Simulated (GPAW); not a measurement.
**SnS2 (P-3m1): refractive index against wavelength**

The refractive index of SnS2 (P-3m1) along x below the direct gap (1.96 eV on the mesh) is read from one computed spectrum, n = √(Re ε). x, y and z are the Cartesian axes of the input cell.

It takes space group P-3m1 (No. 164, trigonal). The conventional cell has a = 3.639 Å, b = 3.639 Å, c = 5.868 Å, α = 90.00°, β = 90.00°, γ = 120.00°. Sn on site a is surrounded by 6 S at 2.56 Å. S on site d is surrounded by 3 Sn at 2.56 Å.

Method: GPAW 26.7.0, PBE, RPA, k-mesh 11×11×6, local fields up to 60 eV, Lorentzian half width 0.15 eV.

Launch of the response step: `OMP_NUM_THREADS=1 python df.py`. The run took 4.9 min, its band step included, on 1 thread of Arm Neoverse V2 (shared host).

```tsv
wavelength (nm)	photon energy E (eV)	n
3000	0.413	2.8291
2000	0.620	2.8426
1550	0.800	2.8594
1310	0.946	?
1064	1.165	2.9109
```

In the single-oscillator model n² − 1 = E₀E_d/(E₀² − E²), so 1/(n² − 1) = E₀/E_d − E²/(E₀E_d) is linear in E².

Working, on the rows shown:

| x = E² (eV²) | y = 1/(n² − 1) |
| --- | --- |
| 0.170801 | 0.142779 |
| 0.384302 | 0.141235 |
| 0.639837 | 0.13935 |
| 1.35784 | 0.133809 |

Means: x̄ = 0.6382, ȳ = 0.13929. Σ(x − x̄)(y − ȳ) = -0.006069, Σ(x − x̄)² = 0.8008. Slope = -0.006069 / 0.8008 = -0.007579; intercept = ȳ − slope · x̄ = 0.14413. Turned back into n, the line misses the rows shown by at most 0.00062.

**Question.** Predict the last column of the withheld row from the fit.

**Answer.** At x = 0.89576 the line gives y = 0.13734, that is 2.8777. The run gave 2.8770, so the interpolation is off by 0.00069, 0.8 % of the range in the table.

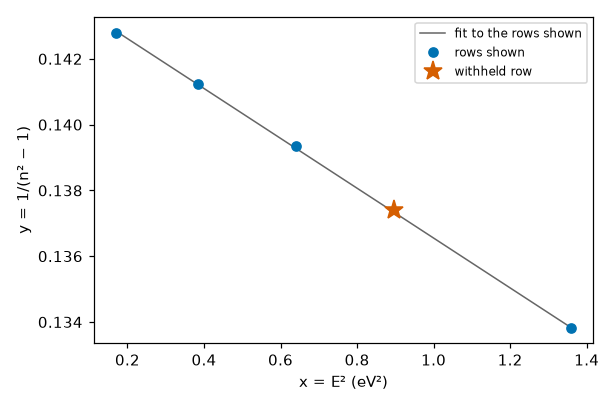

Refitted with all rows, the slope is -0.007561 and the intercept 0.14413. These give E₀ = √(intercept/−slope) = 4.37 eV and E_d = E₀/intercept = 30.3 eV; E₀ is 2.2 times the direct gap. The electronic limit at long wavelengths, without lattice vibrations, is n = √(1 + 1/intercept) = 2.817. The cell comes from an older database entry, whose edges can be off by a per cent or so. Excitons are left out; PBE gaps are as a rule too small. The values come from a sum over the points of one k-mesh and carry its error, which grows as the direct gap shrinks. Spin-orbit coupling is left out.

[Logs are printed without paths, hosts, clocks, repeated set-up lines and the standing remarks that a program may print on its own settings, such as how far it seeks lower states.]
